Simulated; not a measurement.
# GeH₃F (singlet): wave-function methods side by side at distance Ge1–F2 = 6.004 Å, cc-pVDZ

Aim: climb from Hartree-Fock through coupled cluster and multireference methods for GeH₃F (singlet) at one geometry and basis, and see what each rung misses.

Method: cc-pVDZ, core rule «outside noble gas», up to 15 orbitals frozen; program: unnamed code, Gaussian basis.

The runs, in order: UHF; CCSD(T) on RHF; CCSD(T) on UHF; BCCD(T) on RHF; CISD; CCSDT(Q) on RHF; CCSDT(Q) on UHF; CASSCF and MRCISD+Q, 2 electrons in 2 orbitals; CASSCF and NEVPT2, 2 electrons in 2 orbitals; CASSCF and NEVPT2, 14 electrons in 11 orbitals.

36 further runs of the same task are left out: 7 for a known fault of the program, 1 for a mislabelled method, 26 that didn't finish, 2 set aside as unsound or not needed.

## (1) The geometry

The geometry derives from a PBE0/def2-TZVP stationary point (not a proven minimum). One bond is set to the value named and the two fragments are kept rigid. No spin-orbit coupling is included. The filled d shell of Ge may be among the frozen orbitals whatever the setting's name suggests; the logs give the count.

5 atoms, charge 0, spin multiplicity 1.

Atoms are counted from 1 here; the program's logs count them from 0.

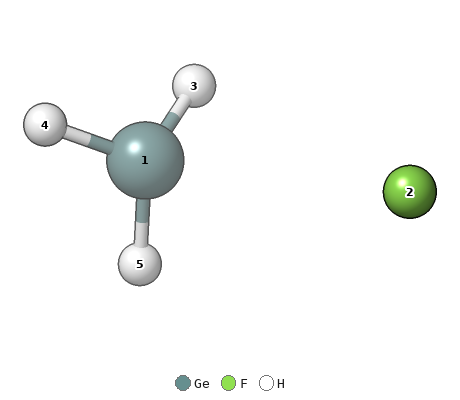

The structure; germanium teal, fluorine green, hydrogen white; atoms are numbered from 1 in the order of the file.

In the tables R marks a restricted determinant and U an unrestricted one; 'pair' is the active space of 2 electrons in 2 orbitals; 'valence' is the active space of 14 electrons in 11 orbitals; energies count from the table's Hartree-Fock row.

## (2) UHF

in.yaml

```yaml
crystal:
  periodic: [false, false, false]
  atoms:
    - {symbol: Ge, position_ang: [-1.191239, -0.008521, 0.005476]}
    - {symbol: F, position_ang: [4.812544, 0.034425, -0.022122]}
    - {symbol: H, position_ang: [-1.630665, 1.460344, 0.008416]}
    - {symbol: H, position_ang: [-1.609013, -0.748352, 1.281714]}
    - {symbol: H, position_ang: [-1.620743, -0.746759, -1.267787]}
basis:
  gaussian: {orbitals: cc-pVDZ}
magnetization: {spin_polarized: true, initial_magnetization: 0}
hamiltonian: {xc: hf}
output: {orbitals: {seedname: orbitals}}
```

On the command line:

```console
> dft run in.yaml --threads 1 --pin off --events-out ev --progress --plain --max-ram 2393MiB
```

Log:

```text
Functional definition: HF
  name "HF"
  cite "Fock, Z. Phys. 61, 126 (1930) doi:10.1007/BF01340294"
  parent pbe
  exchange = exact_x
  correlation = 0
582 factors; integrals over basis functions are off by at most 1.0e-3 eV
mean field evaluation 1: about -59214.1010 eV, gradient 3.0e1 eV
mean field evaluation 2: about -59214.1010 eV, gradient 3.0e1 eV
mean field evaluation 4: about -59216.3519 eV, gradient 1.6e1 eV
mean field evaluation 8: about -59195.5019 eV, gradient 5.3e1 eV
mean field evaluation 16: about -59220.3383 eV, gradient 6.9e0 eV
mean field evaluation 32: about -59223.1172 eV, gradient 4.4e-6 eV
mean field evaluation 64: about -59223.1153 eV, gradient 4.6e-1 eV
mean field evaluation 96: about -59223.0321 eV, gradient 6.3e0 eV
mean field evaluation 128: about -59223.1168 eV, gradient 1.3e-2 eV
mean field evaluation 160: about -59223.1144 eV, gradient 3.4e-1 eV
mean field evaluation 192: about -59216.8135 eV, gradient 2.1e0 eV
mean field evaluation 224: about -59218.6103 eV, gradient 5.5e0 eV
mean field -59223.11718968 eV, -2176.4094138500 hartree, gradient 1.7e-6 eV, S^2 1.006513; 4 other end points of the search recorded, 0 dependent functions left out
reference -59223.11718968 eV, -2176.4094138500 hartree; 22, 22 occupied and 34, 34 virtual orbitals, 582 factors
Total energy: -59223.11718968 eV, -2176.4094138500 hartree
```

Run time: 2.4 s. Hardware: 1 thread of Intel Xeon 6975P-C, shared host.

From the report: ⟨S²⟩ of the determinant 1.007 (pure singlet: 0.00). The determinant is far from a pure spin state, so its energy mixes those of several spin states (harmless only where they are near-degenerate, as at dissociation).

The unrestricted solution breaks the spin symmetry, so the restricted determinant is unstable here.

## (3) CCSD(T) on RHF

Edit in.yaml of step 2 so:

```diff
@@ -10,4 +10,3 @@
   gaussian: {orbitals: cc-pVDZ}
-magnetization: {spin_polarized: true, initial_magnetization: 0}
-hamiltonian: {xc: hf}
-output: {orbitals: {seedname: orbitals}}
+magnetization: {spin_polarized: false}
+correlation: {method: ccsd_t, electrons: outside_noble_gas}
```

The command is unchanged.

Log, shortened:

```text
Functional definition: HF
  name "HF"
  cite "Fock, Z. Phys. 61, 126 (1930) doi:10.1007/BF01340294"
  parent pbe
[...]
582 factors; integrals over basis functions are off by at most 1.0e-3 eV
[...]
mean field -59217.71537734 eV, -2176.2109009080 hartree, gradient 1.6e-6 eV, S^2 0.000000; 3 other end points of the search recorded, 0 dependent functions left out; unrestricted orbitals would lower it
unrestricted determinant -59223.11718837 eV, -2176.4094138019 hartree, S^2 1.0065
15 core orbitals not correlated: weight in the atoms' cores, before any rotation towards them, 1.000 or more for the frozen orbitals, at most 0.000 for the correlated occupied ones
reference -59217.71537734 eV, -2176.2109009080 hartree; 7, 7 occupied and 34, 34 virtual orbitals, 582 factors
second order -10.80986663 eV of doubles, -0.00000000 eV of singles
cycle   1  -8.53951154 eV  change    -1.0e0 eV  update   2.1e-1
[...]
cycle  24  -11.64568115 eV  change   -2.2e-6 eV  update   1.8e-6
perturbative correction -10.73196426 eV, -0.3943924121 hartree
WARN: the results are in doubt because among natural orbitals full CI differs from the method by +0.770 eV
Total energy: -59240.09302275 eV, -2177.0332642087 hartree
In doubt: among natural orbitals full CI differs from the method by +0.770 eV
```

It took 1.5 s on 1 thread of Intel Xeon 6975P-C, shared host.

From the report: correlation -22.3776 eV; T1 0.216; largest double amplitude 1.40. Mind the lines of doubt at the end of the log.

## (4) CCSD(T) on UHF

Edit in.yaml of step 3 so:

```diff
@@ -10,3 +10,3 @@
   gaussian: {orbitals: cc-pVDZ}
-magnetization: {spin_polarized: false}
+magnetization: {spin_polarized: true, initial_magnetization: 0}
 correlation: {method: ccsd_t, electrons: outside_noble_gas}
```

Launched as before.

Log, shortened:

```text
Functional definition: HF
  name "HF"
  cite "Fock, Z. Phys. 61, 126 (1930) doi:10.1007/BF01340294"
  parent pbe
[...]
582 factors; integrals over basis functions are off by at most 1.0e-3 eV
[...]
mean field -59223.11718968 eV, -2176.4094138500 hartree, gradient 8.5e-11 eV, S^2 1.006513; 13 other end points of the search recorded, 0 dependent functions left out
determinant -59223.11718968 eV, -2176.4094138500 hartree, with singles and doubles -59230.40345336 eV, -2176.6771791015 hartree
determinant -59223.11675888 eV, -2176.4093980186 hartree, with singles and doubles -59230.40292366 eV, -2176.6771596355 hartree
determinant -59223.11718968 eV, -2176.4094138500 hartree, with singles and doubles -59230.40357963 eV, -2176.6771837419 hartree
determinant -59223.11675888 eV, -2176.4093980186 hartree, with singles and doubles -59230.40306048 eV, -2176.6771646634 hartree
15 core orbitals not correlated, not the lowest: weight in the atoms' cores, before any rotation towards them, 0.999 or more for the frozen orbitals, at most 0.000 for the correlated occupied ones
reference -59223.11718968 eV, -2176.4094138500 hartree; 7, 7 occupied and 34, 34 virtual orbitals, 582 factors
second order -6.29899851 eV of doubles, -0.00000000 eV of singles
cycle   1  -7.28639587 eV  change   -5.9e-6 eV  update   1.5e-6
perturbative correction -0.08037517 eV, -0.0029537328 hartree
Total energy: -59230.48396072 eV, -2176.6801376923 hartree
```

It took 11 s on 1 thread of Intel Xeon 6975P-C, shared host.

From the report: ⟨S²⟩ of the determinant 1.007 (pure singlet: 0.00); correlation -7.3668 eV; T1 0.008; largest double amplitude 0.05. The determinant is far from a pure spin state, so its energy mixes those of several spin states (harmless only where they are near-degenerate, as at dissociation).

## (5) BCCD(T) on RHF

Edit in.yaml of step 4 so:

```diff
@@ -10,3 +10,3 @@
   gaussian: {orbitals: cc-pVDZ}
-magnetization: {spin_polarized: true, initial_magnetization: 0}
-correlation: {method: ccsd_t, electrons: outside_noble_gas}
+magnetization: {spin_polarized: false}
+correlation: {method: bccd_t, electrons: outside_noble_gas}
```

Same command.

Log, shortened:

```text
Functional definition: HF
  name "HF"
  cite "Fock, Z. Phys. 61, 126 (1930) doi:10.1007/BF01340294"
  parent pbe
[...]
582 factors; integrals over basis functions are off by at most 1.0e-3 eV
[...]
mean field -59217.71537734 eV, -2176.2109009080 hartree, gradient 1.6e-6 eV, S^2 0.000000; 3 other end points of the search recorded, 0 dependent functions left out; unrestricted orbitals would lower it
unrestricted determinant -59223.11718837 eV, -2176.4094138019 hartree, S^2 1.0065
15 core orbitals not correlated: weight in the atoms' cores, before any rotation towards them, 1.000 or more for the frozen orbitals, at most 0.000 for the correlated occupied ones
reference -59217.71537734 eV, -2176.2109009080 hartree; 7, 7 occupied and 34, 34 virtual orbitals, 582 factors
second order -10.80986663 eV of doubles, -0.00000000 eV of singles
cycle   1  -8.72353475 eV  change    -1.2e0 eV  update   2.1e-1
[...]
cycle  21  -11.70913452 eV  change   -1.6e-6 eV  update   1.5e-6
perturbative correction -1.49377347 eV, -0.0548951627 hartree
WARN: these amplitudes may be one of several solutions (largest doubles amplitude 0.80, level shift 8.62 eV)
Total energy: -59230.91828533 eV, -2176.6960988275 hartree
```

Run time: 2 s. Hardware: 1 thread of Intel Xeon 6975P-C, shared host.

From the report: correlation -13.2029 eV; largest double amplitude 0.80. The report flags that the cluster equations may have other roots.

## (6) CISD

Edit in.yaml of step 5 so:

```diff
@@ -10,3 +10,2 @@
   gaussian: {orbitals: cc-pVDZ}
-magnetization: {spin_polarized: false}
-correlation: {method: bccd_t, electrons: outside_noble_gas}
+correlation: {active_space: {ras: {orbitals: [7, 0, 34], electrons: 14, max_holes: 2, max_particles: 2}, fixed_orbitals: true}}
```

The command is unchanged.

Log:

```text
Functional definition: HF
  name "HF"
  cite "Fock, Z. Phys. 61, 126 (1930) doi:10.1007/BF01340294"
  parent pbe
  exchange = exact_x
  correlation = 0
582 factors; integrals over basis functions are off by at most 1.0e-3 eV
mean field evaluation 1: about -59214.1010 eV, gradient 4.2e1 eV
mean field evaluation 2: about -59214.1010 eV, gradient 4.2e1 eV
mean field evaluation 4: about -59216.3519 eV, gradient 2.3e1 eV
mean field evaluation 8: about -59195.5021 eV, gradient 7.4e1 eV
mean field evaluation 16: about -59217.7148 eV, gradient 1.9e-1 eV
mean field evaluation 32: about -59216.6929 eV, gradient 1.8e1 eV
mean field -59217.71537734 eV, -2176.2109009080 hartree, gradient 1.6e-6 eV, S^2 0.000000; 2 other end points of the search recorded, 0 dependent functions left out
reference -59217.71537734 eV, -2176.2109009080 hartree; 22, 22 occupied and 34, 34 virtual orbitals, 582 factors
state -59226.80739375 eV, -2176.5450263484 hartree
Total energy: -59226.80739375 eV, -2176.5450263484 hartree
```

It took 1.8 s on 1 thread of Intel Xeon 6975P-C, shared host.

From the report: 40,855 determinants.

(Part 1 of 2 ends here.)
